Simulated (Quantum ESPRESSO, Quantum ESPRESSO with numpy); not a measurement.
# GaN: pressure against V/V0, fitted and tested on a withheld row

System: GaN, 1 Ga and 1 N in the cell, space group F-43m. Cell as run: a = 3.217, b = 3.217, c = 3.217 Å, angles 60.0, 60.0, 60.0°, 2 atoms. From the study “GaN: band edges against volume”.

Method: DFT PBE, scalar-relativistic, plane waves, PseudoDojo norm-conserving pseudopotentials, table sr-pbe-0.4.1-standard (Quantum ESPRESSO 7.5). Settings shared by all rows: cutoff 84 Ry, 8×8×8 k-mesh. A parabola through the 5 volumes nearest rest with the conduction minimum at Γ gives dE_g/dlnV = -6.51 eV at V/V0 = 1, and the pressures give a bulk modulus of 173 GPa there, so the gap moves by 38 meV/GPa. Semilocal functionals usually give gaps that are too small, and light masses that are too light along with them. Spin–orbit coupling is left out, which can shift and split bands of the heavier elements.

Symmetry fixes shape and sites; hole masses are thermal values and scatter by a few per cent.

Computed values, one withheld:

```tsv
V/V0	pressure (GPa)
0.88	29.18
0.91	20.02
0.94	12.25
0.96	7.72
0.98	3.66
1	?
1.02	-3.26
1.04	-6.18
1.06	-8.81
```

Fit the rows given and predict the pressure at V/V0 = 1.

**Law.** The bulk modulus is B = −dP/d ln V, and it changes with volume, so the pressure is fitted as a parabola in u = ln(V/0.98). In symbols, P = c0 + c1 u + c2 u², with pressure in GPa.

**Fit.** Least squares on 8 rows gives c0 = 3.6119, c1 = -190.831 and c2 = 427.981.

```tsv
V/V0	u	computed	fit	computed − fit
0.88	-0.10763	29.18	29.109	0.071
0.91	-0.074108	20.02	20.104	-0.084
0.94	-0.041673	12.25	12.308	-0.058
0.96	-0.020619	7.72	7.729	-0.009
0.98	0	3.66	3.612	0.048
1.02	0.040005	-3.26	-3.337	0.077
1.04	0.059423	-6.18	-6.217	0.037
1.06	0.078472	-8.81	-8.727	-0.083
```

At V = 0.98, where u = 0, the slope gives B = −dP/d ln V = 191 GPa. The fit crosses zero pressure at u = 0.0198, V = 0.9996.

**Prediction.** At V/V0 = 1, u = 0.020203, so the law predicts -0.069 GPa. The computed value is 0.01 GPa, 0.079 above the prediction. The row lies between fitted rows, so this is an interpolation. The miss is about equal to the rms residual of the fit, 0.063.

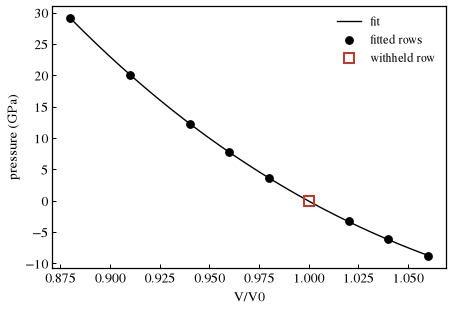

The rows, the fitted law and the withheld row.

Wall times in the study that this comes from, which may hold more runs than are used here (Quantum ESPRESSO's pw.x, PBE, GaN, 2 atoms, cutoff 84 Ry), all on 4 MPI ranks of Arm Neoverse V2, shared host:

| run | k-mesh | dense mesh | runs | wall time |
| --- | --- | --- | --- | --- |
| SCF | 8×8×8 | – | 11 | 3.3 to 4.7 s each |
| cell relaxation | 8×8×8 | – | 1 | 15 s |
| states at fixed density | 16×16×16 | 16×16×16 | 9 | 8.9 to 11 s each |
| bands at fixed density | – | – | 18 | 3.7 to 9.4 s each |

Each time is that of one step. Some steps read the files of earlier runs, which need not all be listed here.

[Launcher and loader lines and one remark on files are left out of these logs.]

[Logs are printed without paths, hosts, clocks, repeated set-up lines and the standing remarks that a program may print on its own settings, such as how far it seeks lower states.]

[Hosts, paths, dates, database ids (printed as entryN), source tags and the programs' standing remarks are cut or masked in the printed files.]
